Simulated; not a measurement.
**Single-point calculation, with input and output: C₂H₃F₂N**

The run: single-point calculation of C₂H₃F₂N, SMILES C#N.FCF. Method and program: RKS PBE-D4/def2-SVP.

The geometry is a complex of two molecules. The geometry comes from this level: PBE0-D4/def2-TZVP.

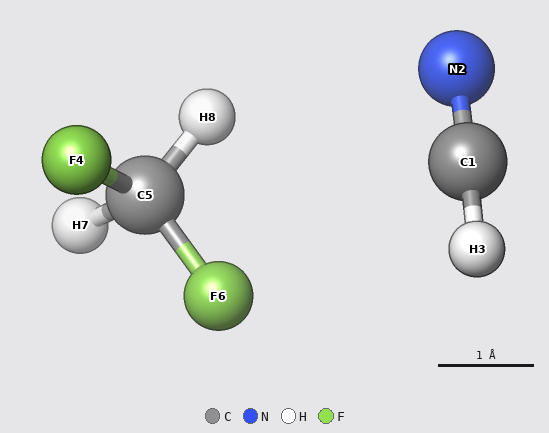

Figure 1. The structure (ball-and-stick view, seen at a tilt; atoms are numbered from 1 in the order of the input).

**Input file**
```yaml
crystal:
  periodic: [false, false, false]
  atoms:
    - {symbol: C, position_ang: [-0.311910, 0.040285, -2.154472]}
    - {symbol: N, position_ang: [0.570134, -0.690608, -2.173074]}
    - {symbol: H, position_ang: [-1.133294, 0.723445, -2.121528]}
    - {symbol: F, position_ang: [-0.635103, -0.867999, 1.864669]}
    - {symbol: C, position_ang: [0.252672, -0.026432, 1.292041]}
    - {symbol: F, position_ang: [-0.440296, 0.979463, 0.696682]}
    - {symbol: H, position_ang: [0.884946, 0.406357, 2.071437]}
    - {symbol: H, position_ang: [0.812852, -0.564511, 0.524346]}
basis:
  gaussian: {orbitals: def2-SVP}
hamiltonian: {xc: pbe, dispersion: d4}
```

Hardware: 4 threads of Intel Xeon, 163 GiB of memory available, shared host.

Run as:
```bash
dft run in.yaml --threads 4 --pin off --events-out ev --progress --plain --max-ram 9574MiB
```

**Output**
```
Functional definition: PBE
  name "PBE"
  cite "Perdew, Burke & Ernzerhof, Phys. Rev. Lett. 77, 3865 (1996) doi:10.1103/PhysRevLett.77.3865"
  parent pbe
  parameter kappa = 0.804
  parameter beta = 0.06672455060314922
  exchange = pbe_x(kappa = kappa, mu = beta*pi^2/3)
  correlation = pbe_c(beta = beta)
958 factors; their error is unknown
mean field evaluation 1: about -9024.0505 eV, gradient 4.6e1 eV
mean field evaluation 2: about -9013.9939 eV, gradient 8.0e1 eV
mean field evaluation 4: about -9028.6941 eV, gradient 3.6e0 eV
mean field evaluation 8: about -9028.7178 eV, gradient 1.1e-1 eV
mean field evaluation 16: about -9028.6657 eV, gradient 2.9e-5 eV
mean field -9028.66572490 eV, -331.7973455407 hartree, gradient 2.9e-5 eV, S^2 0.000000; 0 other end points of the search recorded, 0 dependent functions left out
reference -9028.66575014 eV, -331.7973464684 hartree; 20, 20 occupied and 65, 65 virtual orbitals, 958 factors
Total energy: -9028.75602255 eV, -331.8006639179 hartree
```

**Results in brief**

- outcome: converged
- total energy: −9028.7560 eV
- mean-field energy: −9028.6658 eV
- dispersion energy: −0.0903 eV
- SCF solution under orbital rotations: stable
- peak memory: 0.46 GiB

Time and hardware: the PBE-D4/def2-SVP run behind this (8 atoms in its input) took 0.3 s of wall time on 4 threads of Intel Xeon 6975P-C. The machine was shared with other jobs. The program was a development build.
